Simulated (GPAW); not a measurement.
# BeSe with and without local fields

BeSe (space group F4̄3m, No. 216), a = 5.070 Å. The run used PBE in GPAW, with local fields in the random-phase approximation (RPA), on a mesh of 12 × 12 × 12 k-points, with Lorentzian lines of 0.30 eV full width, widened afterwards by a Gaussian of 0.43 eV to dampen the ripples of the k-mesh.

The dashed curve comes from the same bands and matrix elements, but takes the inner field as uniform.

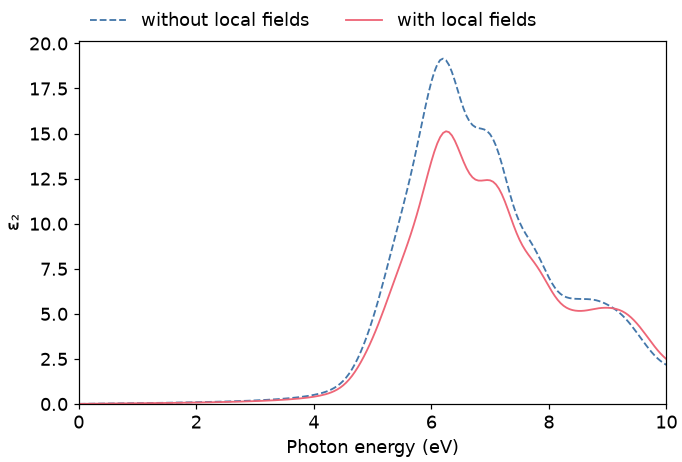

Local fields take the electrons' dielectric constant ε∞ from 6.44 to 5.66, a change of −12.0 %. Over the range shown they shrink the area under ε₂ by 16 %. The tallest peak of ε₂ stays near 6.2 eV while its height goes from 19.2 to 15.1.

Small bumps, above all near the onset, can be left over from the k-mesh. The attraction between electron and hole is left out; it would move strength to lower energies. The smallest gap of all, 2.53 eV on the mesh, is indirect; the weak absorption that sets in there needs phonons and is missing here. PBE as a rule gives too small gaps, so direct absorption probably starts at a higher energy in the real crystal.

Unless a measurement is named, the values are calculated.

Wall times in the study that this comes from, which may hold more runs than are used here (GPAW, PBE, BeSe, 2 atoms, cutoff 500 eV), all on 1 thread of Arm Neoverse V2, shared host:

| run | k-mesh | local-field cutoff | wall time |
| --- | --- | --- | --- |
| SCF | 8×8×8 | – | 3.4 s |
| states at fixed density | 12×12×12 | – | 19 s |
| dielectric function | 12×12×12 | 50 eV | 3.2 s |

Each time is that of one step. Some steps read the files of earlier runs, which need not all be listed here.
